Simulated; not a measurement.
# Relaxation around I on the F site in CaF₂

I on the F site in CaF₂, a crystal with space group Fm3̄m: neutral, in a supercell of 81 atoms. The atoms were relaxed with PBEsol.

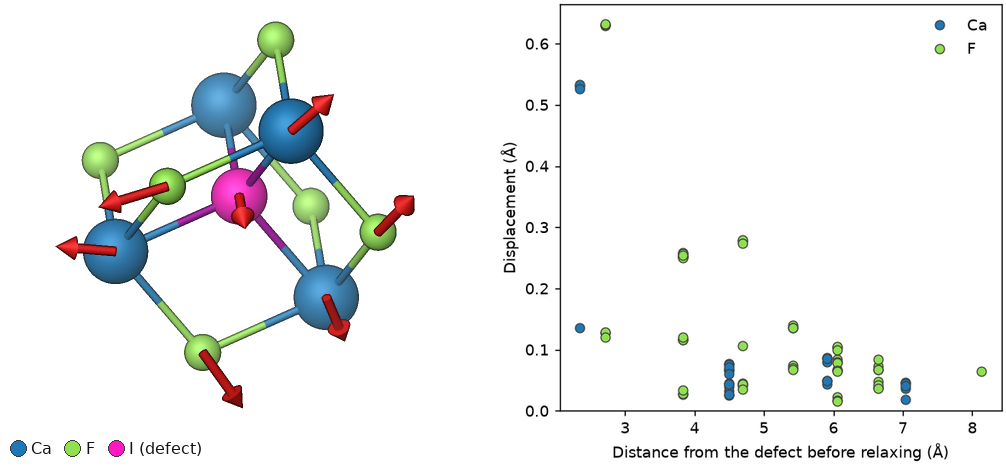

Left: the surroundings of the defect before relaxing, with arrows 2 times as long as the displacements. Right: how far each other atom moves.

The nearest neighbours of the I atom are four Ca. Their distance from it grows from 2.35 to 2.78 Å on average. They don't all do so alike: afterwards they lie between 2.74 and 2.91 Å away. Three F from farther out come as near as that, 2.93 Å away. I itself leaves the site's centre by 0.43 Å. The largest displacement of another atom is 0.63 Å; beyond 5.7 Å, half the shortest distance between a defect and its periodic image, no atom moves by more than 0.11 Å.

Measured cost: 3 min on 4 threads of Arm Neoverse V1, shared host (relaxation of atoms, PBEsol, Ca27IF53, 81 atoms, k-mesh 1×1×1, cutoff 420 eV).
